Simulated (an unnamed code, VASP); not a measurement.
**NbAs: VASP beside the unnamed code**

Aim: how closely do two programs agree when they are given the same cell, functional and k mesh?

Main program and level: unnamed code; plane waves, with VASP 6.6.1 beside it; single point at PBE.

## 1. Set-up

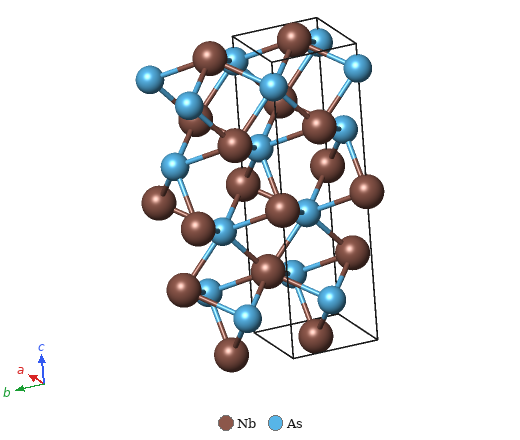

The starting structure, seen from a free direction (niobium brown, arsenic blue). 1×2×1 cells are drawn. This picture shows the conventional cell, with its axes. Some periodic images of atoms are drawn too.

Coordinates:

```cif
data_structure
_symmetry_space_group_name_H-M 'P 1'
_symmetry_Int_Tables_number 1
_cell_length_a 6.3295
_cell_length_b 6.3295
_cell_length_c 6.3295
_cell_angle_alpha 148.354
_cell_angle_beta 148.354
_cell_angle_gamma 45.363
_cell_volume 69.58
loop_
_atom_site_label
_atom_site_type_symbol
_atom_site_fract_x
_atom_site_fract_y
_atom_site_fract_z
_atom_site_occupancy
Nb1 Nb 0.50000 0.00000 0.50000 1
Nb2 Nb 0.75000 0.75000 0.00000 1
As3 As 0.91600 0.41600 0.50000 1
As4 As 0.16600 0.16600 0.00000 1
```

## 2. VASP: single point, PBE

With cell and atoms fixed, the geometry can't cause a difference; cores, projectors, grids and the points listed under the comparison can.

Lines of VASP's logs that name or quote its potential files are left out.

INCAR reads:

```
SYSTEM = NbAs
PREC = Accurate
ENCUT = 400
EDIFF = 1E-06
NELM = 100
ISMEAR = -1
SIGMA = 0.05
LREAL = .FALSE.
ALGO = Normal
GGA = PE
LORBIT = 11
LWAVE = .FALSE.
LCHARG = .FALSE.
KPAR = 2
ISIF = 2
```

POSCAR reads:

```
NbAs
1.0
   -1.7258500000      1.7258500000      5.8400000000
    1.7258500000     -1.7258500000      5.8400000000
    1.7258500000      1.7258500000     -5.8400000000
Nb As
2 2
Direct
    0.5000000000      0.0000000000      0.5000000000
    0.7500000000      0.7500000000      0.0000000000
    0.9160000000      0.4160000000      0.5000000000
    0.1660000000      0.1660000000      0.0000000000
```

KPOINTS reads:

```
Automatic mesh
0
Gamma
11 11 11
0 0 0
```

PAW data sets: Nb_sv and As (PBE family, release 64).

The run is started by

```sh
mpirun -np 2 vasp_std
```

Numbers of over 12 decimals in the logs are rounded to 6 here.

Log:

```text
[banner, memory and clock lines left out]
running    2 mpi-ranks, on    1 nodes
 distrk:  each k-point on    1 cores,    2 groups
 distr:  one band on    1 cores,    1 groups

 POSCAR found type information on POSCAR NbAs
 POSCAR found :  2 types and       4 ions
 LDA part: xc-table for (Slater+PW92), standard interpolation
 POSCAR, INCAR and KPOINTS ok, starting setup
 FFT: planning ... GRIDC
 FFT: planning ... GRID_SOFT
 FFT: planning ... GRID
 WAVECAR not read
 entering main loop
       N       E                     dE             d eps       ncg     rms          rms(c)
DAV:   1     0.300516713145E+03    0.30052E+03   -0.17150E+04  5616   0.133E+03
DAV:   2    -0.786708177374E+01   -0.30838E+03   -0.30321E+03  6808   0.488E+02
DAV:   3    -0.329596936748E+02   -0.25093E+02   -0.24772E+02 10112   0.102E+02
DAV:   4    -0.343670443501E+02   -0.14074E+01   -0.14036E+01  8128   0.221E+01
DAV:   5    -0.344273266401E+02   -0.60282E-01   -0.60249E-01  9380   0.449E+00    0.113E+01
DAV:   6    -0.325165580378E+02    0.19108E+01   -0.10233E+01  8144   0.202E+01    0.322E+00
DAV:   7    -0.325185720146E+02   -0.20140E-02   -0.48152E-01  9298   0.387E+00    0.200E+00
DAV:   8    -0.325112034201E+02    0.73686E-02   -0.53655E-02  7536   0.154E+00    0.449E-01
DAV:   9    -0.325114785770E+02   -0.27516E-03   -0.79858E-03  9828   0.701E-01    0.235E-01
DAV:  10    -0.325116971062E+02   -0.21853E-03   -0.74390E-04  7062   0.269E-01    0.281E-02
DAV:  11    -0.325116856627E+02    0.11444E-04   -0.15281E-04  8202   0.683E-02    0.133E-02
DAV:  12    -0.325116810876E+02    0.45750E-05   -0.74948E-06  7082   0.269E-02    0.500E-03
DAV:  13    -0.325116806601E+02    0.42752E-06   -0.42278E-07  5040   0.593E-03
   1 F= -.32511681E+02 E0= -.32508605E+02  d E =-.615226E-02
```

Parts of OUTCAR (step 2):

```text
ion  position               nearest neighbor table
   1  0.500  0.000  0.500-   4 2.60   4 2.60   3 2.63   3 2.63   3 2.63   3 2.63
   2  0.750  0.750  0.000-   3 2.60   3 2.60   4 2.63   4 2.63   4 2.63   4 2.63
   3  0.916  0.416  0.500-   2 2.60   2 2.60   1 2.63   1 2.63   1 2.63   1 2.63
   4  0.166  0.166  0.000-   1 2.60   1 2.60   2 2.63   2 2.63   2 2.63   2 2.63

  LATTYP: Found a body centered tetragonal cell.
 ALAT       =     3.4517000000
 C/A-ratio  =     3.3838398470

 Subroutine GETGRP returns: Found  8 space group operations
 (whereof  4 operations were pure point group operations)

The static configuration has the point symmetry C_2v.
 The point group associated with its full space group is C_4v.

 Found    126 irreducible k-points:

   k-points           NKPTS =    126   k-points in BZ     NKDIM =    126   number of bands    NBANDS=     22

   dimension x,y,z NGX =    42 NGY =   42 NGZ =   42
   dimension x,y,z NGXF=    84 NGYF=   84 NGZF=   84

   ENCUT  =  400.0 eV  29.40 Ry    5.42 a.u.  10.32 10.32 10.32*2*pi/ulx,y,z

   NELECT =      36.0000    total number of electrons

 k-points in reciprocal lattice and weights: Automatic mesh
   0.00000000  0.00000000  0.00000000       0.001
   0.09090909 -0.00000000  0.00000000       0.006
   0.18181818 -0.00000000  0.00000000       0.006
   0.27272727 -0.00000000  0.00000000       0.006
   0.36363636 -0.00000000  0.00000000       0.006
   0.45454545 -0.00000000  0.00000000       0.006
   0.09090909  0.09090909  0.00000000       0.006
   0.18181818  0.09090909  0.00000000       0.012
   0.27272727  0.09090909  0.00000000       0.012
[...]
-0.45454545  0.45454545  0.45454545       0.003
  -0.45454545 -0.45454545  0.45454545       0.002

 average (electrostatic) potential at core
       1 -79.2915       2 -79.2915       3 -44.9300       4 -44.9300

 E-fermi :   9.6463

 k-point     1 :       0.0000    0.0000    0.0000
  band No.  band energies     occupation
    ...
     14       7.3947      2.00000
     15       7.6107      2.00000
     16       7.9722      2.00000
     17       8.2635      2.00000
     18       8.2635      2.00000
     19      10.3681      0.00000
     20      10.9437      0.00000
     21      12.0582      0.00000
     22      12.6584      0.00000

 k-point     2 :       0.0909   -0.0000    0.0000
  band No.  band energies     occupation
    ...
     14       7.3132      2.00000
     15       7.6118      2.00000
     16       7.8702      2.00000
     17       8.2317      2.00000
     18       8.4125      2.00000
     19      10.2371      0.00001
     20      10.7947      0.00000
     21      11.9157      0.00000
     22      12.4512      0.00000

 k-point     3 :       0.1818   -0.0000    0.0000
  band No.  band energies     occupation
    ...
     14       7.1167      2.00000
     15       7.7913      2.00000
     16       7.9676      2.00000
     17       8.0693      2.00000
     18       8.7454      2.00000
     19      10.0354      0.00083
     20      10.6088      0.00000
     21      11.3670      0.00000
     22      12.2841      0.00000

  Total        1.2369844      1.2369844      1.5229185      0.0000000      0.0000000      0.0000000
  in kB       28.4836663     28.4836663     35.0677830      0.0000000      0.0000000      0.0000000
  external PRESSURE =      30.6783719 kB  Pullay stress =       0.0000000 kB

  energy-cutoff  :      400.00
  volume of cell :       69.58
      direct lattice vectors                 reciprocal lattice vectors
    -1.725850000  1.725850000  5.840000000     0.000000000  0.289712316  0.085616438
     1.725850000 -1.725850000  5.840000000     0.289712316  0.000000000  0.085616438
     1.725850000  1.725850000 -5.840000000     0.289712316  0.289712316  0.000000000

 POSITION                                       TOTAL-FORCE (eV/Angst)
 -----------------------------------------------------------------------------------
      0.00000      1.72585      0.00000        -0.000000      0.000000     -0.299974
      0.00000      0.00000      8.76000         0.000000     -0.000000     -0.299974
      0.00000      1.72585      4.85888         0.000000     -0.000000      0.299974
      0.00000      0.00000      1.93888        -0.000000      0.000000      0.299974
 -----------------------------------------------------------------------------------
    total drift:                               -0.000000     -0.000000      0.000174

  FREE ENERGIE OF THE ION-ELECTRON SYSTEM (eV)
  ---------------------------------------------------
  free  energy   TOTEN  =       -32.5116806601 eV

  energy  without entropy=      -32.5055283989  energy(sigma->0) =      -32.50860453

 total charge
# of ion       s       p       d       tot
------------------------------------------
    1        2.147   6.014   2.494  10.655
    2        2.147   6.014   2.494  10.655
    3        1.200   1.645   0.075   2.920
    4        1.200   1.645   0.075   2.920
--------------------------------------------------
tot          6.692  15.319   5.139  27.150

[... 3 further parts left out ...]
```

The run ends at a pressure of 3.07 GPa, with forces up to 0.30 eV/Å.

## 3. The unnamed code: single point, PBE

The unnamed code runs on its default PAW (the set named soft_2) files.

The same cell, functional, mesh and smearing now go to the unnamed code, which takes its cutoff from its data sets.

input.yaml reads:

```yaml
crystal:
  lattice:
    - [-1.72585, 1.72585, 5.84]
    - [1.72585, -1.72585, 5.84]
    - [1.72585, 1.72585, -5.84]
  atoms:
    - { symbol: Nb, position: [0.5, 0.0, 0.5] }
    - { symbol: Nb, position: [0.75, 0.75, 0.0] }
    - { symbol: As, position: [0.916, 0.416, 0.5] }
    - { symbol: As, position: [0.166, 0.166, 0.0] }
hamiltonian:
  xc: pbe
  pseudopotentials: { kind: paw }
kpoints:
  mp_grid: { grid: [11, 11, 11] }
scf:
  occupations: { method: fermi_dirac, width: 0.05 }
  n_extra_bands: 5
output:
  forces: true
  stress: true
  eigenvalues: true
```

The run is started by

```sh
dft run input.yaml --threads 2 --pin off --max-ram 4608MiB --backend cpu --events-out ev --progress --plain --runs-dir out
```

Log:

```text
basis.fft_grid_basis auto: the FFT boxes are laid along the combinations [[1, 0, 1], [0, 1, 1], [0, 0, 1]] of the cell's own vectors, 3.452, 3.452 and 6.330 Å long. The dense box has 24×24×45 points. Along the cell's own vectors, as sized, it would have 45×45×45, 3.52 times as many. Of the 8 symmetry operations that the crystal satisfies within crystal.symmetry.tolerance (time reversal apart; of a slab, those that ke [...]
scf.n_extra_bands = 5 over 28 filled bands (N_el = 56.0): the run solves 33 bands
Engine: dft, aarch64-unknown-linux-gnu
Pseudopotentials: kind: paw
Pseudopotential: Nb, paw, valence charge 13, recommended cutoff 420 eV (normal), Nb.paw
Pseudopotential: As, paw, valence charge 15, recommended cutoff 420 eV (normal), As.paw
Functional definition: PBE
  parameter kappa = 0.804
  parameter beta = 0.066725
  exchange = pbe_x(kappa = kappa, mu = beta*pi^2/3)
  correlation = pbe_c(beta = beta)
Crystal: 4 atoms, lattice volume = 69.579 Å³
Basis set: ecut = 420 eV, 1371 PW (Γ), FFT grids on a1+a3, a2+a3, a3, exchange–correlation on 48×48×90 points (8 copies of the dense FFT grid, shifted against one another)
Bands: 33, of which v1, the nominal top of the filled ones, is band 28 counted from 1 (27 counted from 0)
Symmetry: 8 space group operations
Space group: I41md (ITA 109), of the structure as read, at distance tolerance 4.1e-5 Å
k-points: 126 of 1331 (time reversal used)
Non-local potential: Nb, projectors of the file, l = 0: 3, l = 1: 2, l = 2: 2, l = 3: 1
Non-local potential: As, projectors of the file, l = 0: 2, l = 1: 2, l = 2: 3, l = 3: 1
PAW form: soft (Blöchl's): semilocal exchange-correlation on the pseudo side does not see the compensation charge
PAW one-centre angular grid: Nb, 590 points (default); XC on 64 Gauss nodes
PAW one-centre angular grid: As, 590 points (default); XC on 64 Gauss nodes
Initial density: superposition of atomic densities (neutral atoms: chi_scale 0, normalization atom), corrected by the library's trained network
Initial wavefunctions: pseudopotential atomic-orbital guess
Functional: x = pbe(κ = 0.804, μ = 0.219515), c = pbe(β = 0.066725)
SCF iter   1: F=—  HF=-18819.584255 eV  |F-HF|=—  |Δ(HF+E_count)|=         —  Δρ=7.15e-3  dr2=2.41e-2  ethr=1.77e-3  ⟨swp⟩=6.0  Hψ=16769  notcnv=0
preconditioner: auto → Kerker (q_TF=auto, 2.631 Å⁻¹)  [metal: Δε(μ)=0.023 eV  Ē_g=6.678 eV  σ=0.050 eV  W_gap=0.12  n_scr=24 (ndim 8)  ℏωp=19.9 eV  f_vac=0.000  D(μ)=0.71/eV (n_scr^D=2)]
SCF iter   2: F=—  HF=-18819.583644 eV  |F-HF|=—  |Δ(HF+E_count)|=   6.12e-4  Δρ=4.17e-3  dr2=7.75e-3  ethr=4.31e-5  ⟨swp⟩=1.1  Hψ=5184  notcnv=0  defer=3
SCF iter   3: F=—  HF=-18819.584338 eV  |F-HF|=—  |Δ(HF+E_count)|=   6.95e-4  Δρ=6.82e-4  dr2=2.78e-4  ethr=1.38e-5  ⟨swp⟩=2.8  Hψ=7027  notcnv=0  defer=3
SCF iter   4: F=—  HF=-18819.584249 eV  |F-HF|=—  |Δ(HF+E_count)|=   8.92e-5  Δρ=2.92e-4  dr2=7.29e-5  ethr=4.97e-7  ⟨swp⟩=2.0  Hψ=7254  notcnv=0  defer=3
SCF iter   5: F=—  HF=-18819.584241 eV  |F-HF|=—  |Δ(HF+E_count)|=   7.79e-6  Δρ=8.96e-5  dr2=7.11e-6  ethr=1.30e-7  ⟨swp⟩=2.8  Hψ=7582  notcnv=0  defer=3
SCF iter   6: F=—  HF=-18819.584240 eV  |F-HF|=—  |Δ(HF+E_count)|=   1.09e-6  Δρ=1.84e-5  dr2=3.05e-7  ethr=1.27e-8  ⟨swp⟩=2.9  Hψ=7313  notcnv=0  defer=3
SCF iter   7: F=-18819.584240 eV  HF=-18819.584240 eV  |F-HF|=1.16e-9  |Δ(HF+E_count)|=   8.33e-9  Δρ=4.01e-6  dr2=1.03e-8  ethr=1.79e-10  ⟨swp⟩=4.6  Hψ=14132  notcnv=0
SCF 1 converged in 7 iterations: F = -18819.584240 eV  dr2 = 1.03e-8
  greatest PAW one-centre occupation: 0.999 electrons in one spin orbital (limit 2), on the As atom at site 2 (counted from 0), in its partial waves of l = 2
SCF converged after 7 iterations
Free energy (F): -18819.584240 eV
Harris-Foulkes:  -18819.584240 eV  (|F-HF|=1.16e-9)
Internal energy: -18819.578107 eV  (E = F + TS)
E sigma→0 (E₀):  -18819.581174 eV
Entropy (-TS):   -0.006133 eV (-1.533 meV/atom)
Fermi energy:    16.307563 eV
--- Per-component energies (eV) ---
  E_band       = -484.188253
  E_kinetic    = 999.052579
  E_local      = -4331.969465  (includes V_loc(G=0)·N_el)
  E_nonlocal   = -1101.128205
  E_hartree    = 2145.460346
  E_xc         = -512.206845
  E_vxc        = -588.362142  (∫ρ·V_xc dr)
  E_paw        = -9818.534627  (= ΣΔE_a)
  E_vpaw       = 247.298167  (= ΣTr[D̂ρ^β])
  E_aug_tail   = 0.000027  (compensation charges beyond the density's cutoff)
  E_ewald      = -6200.251917
  E_smearing   = -0.006133  (= −TS)
  E_closure    = -0.000000  (closes the sum)
  Σ components = -18819.584240   (vs F -18819.584240, Δ=0.00e0)
--- Forces (eV/Å), atoms counted from 1 ---
  atom   1  Nb     0.00000000    -0.00000000    -0.29783981
  atom   2  Nb    -0.00000000    -0.00000000    -0.29783981
  atom   3  As     0.00000000     0.00000000     0.29783110
  atom   4  As    -0.00000000    -0.00000000     0.29783110
  max |Σ_I F_I| component: 1.74e-5 eV/Å
--- Stress (GPa, compression-positive) ---
        3.054533      -0.000000      -0.000000
       -0.000000       3.054533       0.000000
       -0.000000      -0.000000       3.759032
  P = ⅓ Tr σ = 3.2894 GPa (32.894 kbar)
--- Band table (eV; the first three rows and the last of 126) ---
  k-point 0: bands = [... 24 lower, 14.2768, 14.6355, 14.9214, 14.9214, 17.0300, 17.6055, 18.7173, 19.3143, ... 1 higher]
  k-point 1: bands = [... 24 lower, 14.0143, 14.4759, 15.0174, 15.1842, 16.7389, 17.2527, 18.7161, 18.9645, ... 1 higher]
  k-point 2: bands = [... 24 lower, 13.6079, 14.6736, 15.4090, 15.5806, 16.5537, 16.6710, 18.3438, 18.9383, ... 1 higher]
  k-point 125: bands = [... 24 lower, 13.6524, 14.1527, 15.3439, 15.8863, 17.0608, 17.8205, 18.0199, 18.2739, ... 1 higher]
```

Elapsed: 28 s, on 2 threads of Arm Neoverse N1, shared host; peak memory 0.47 GiB.

In the SCF lines HF is the Harris–Foulkes energy and dr2 the Hartree energy of the density residual, in eV; the loop may stop once dr2 is under the threshold and the program's other checks hold. Hψ counts applications of the Hamiltonian.

The run ends at a pressure of 3.29 GPa, with forces up to 0.30 eV/Å.

## 4. Comparison

Known differences besides the PAW data sets themselves: the data sets hold 56 valence electrons in the unnamed code (default PAW (the set named soft_2) files) and 36 in VASP; the cutoff is 420 eV in the unnamed code and 400 eV in VASP; VASP leaves aspherical gradient terms in its spheres out (LASPH is not set), the unnamed code keeps them. Total energies have different zeros and are not compared.

The two programs side by side:

| quantity | unnamed code | VASP | difference |
| --- | --- | --- | --- |
| pressure (GPa) | 3.29 | 3.07 | +0.22 |

Forces (eV/Å; atoms numbered as in POSCAR):

| atom | unnamed code x, y, z | VASP x, y, z |
| --- | --- | --- |
| Nb1 | 0.000, 0.000, -0.298 | 0.000, 0.000, -0.300 |
| Nb2 | 0.000, 0.000, -0.298 | 0.000, 0.000, -0.300 |
| As3 | 0.000, 0.000, 0.298 | 0.000, 0.000, 0.300 |
| As4 | 0.000, 0.000, 0.298 | 0.000, 0.000, 0.300 |

The forces differ by 1.2 meV/Å r.m.s., which is 0.7 % of the r.m.s. force of 0.17 eV/Å (both taken over all components).

## 5. Summary of results

| Property | Result |
| --- | --- |
| r.m.s. force difference (single point, PBE) | 1.2 meV/Å |

What this shows: The r.m.s. force difference is 1.2 meV/Å (single point, PBE), within the 12 meV/Å picked in this series as the mark of a large difference. Differences of this kind measure data sets and numerical settings, not the functional's error against experiment.

[Lines on the potential files, build, host, timing and source positions are cut from VASP's logs without a mark.]

[Logs are printed without paths, hosts, clocks, repeated set-up lines and the standing remarks that a program may print on its own settings, such as how far it seeks lower states.]

[Hosts, paths, dates, database ids (printed as entryN), source tags and the programs' standing remarks are cut or masked in the printed files.]
